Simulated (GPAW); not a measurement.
# Bands of MoSe₂ along high-symmetry lines

MoSe₂, trigonal, space group R3m (No. 160), a = 3.320 Å and c = 20.579 Å. These bands were taken from an LDA calculation by GPAW (a plane-wave cutoff of 450 eV). Dots are the computed points. Zero is the top of the valence band.

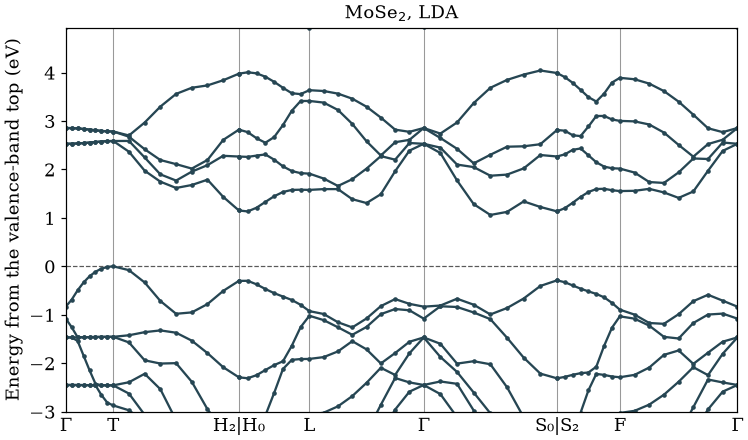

Along this path the valence-band top lies at T and the conduction-band bottom between S₀ and Γ (about 50 % of the way from S₀). That makes an indirect gap of 1.06 eV. Vertical transitions start at 1.42 eV, at S₀. Gaps from LDA tend to fall short of measured ones, often by a third or more. Spin–orbit coupling isn't included. This is not the usual form of MoSe₂, which has the space group P6₃/mmc.

| point | highest filled (eV) | lowest empty (eV) | difference (eV) |
| --- | --- | --- | --- |
| Γ | −0.83 | 2.53 | 3.36 |
| T | 0.00 | 2.59 | 2.59 |
| H₂ | −0.30 | 1.15 | 1.45 |
| H₀ | −0.30 | 1.15 | 1.45 |
| L | −0.92 | 1.58 | 2.50 |
| S₀ | −0.29 | 1.13 | 1.42 |
| S₂ | −0.29 | 1.13 | 1.42 |
| F | −0.89 | 1.55 | 2.45 |

Measured cost of this study's runs, whether or not they are used above (GPAW, LDA, MoSe2, 3 atoms, cutoff 450 eV), all on 4 MPI ranks of Arm Neoverse V1, shared host:

| run | k-mesh | wall time |
| --- | --- | --- |
| SCF | 8×8×8 | 37 s |
| bands | – | 26 s |

Each time is that of one step. Some steps read the files of earlier runs, which need not all be listed here.
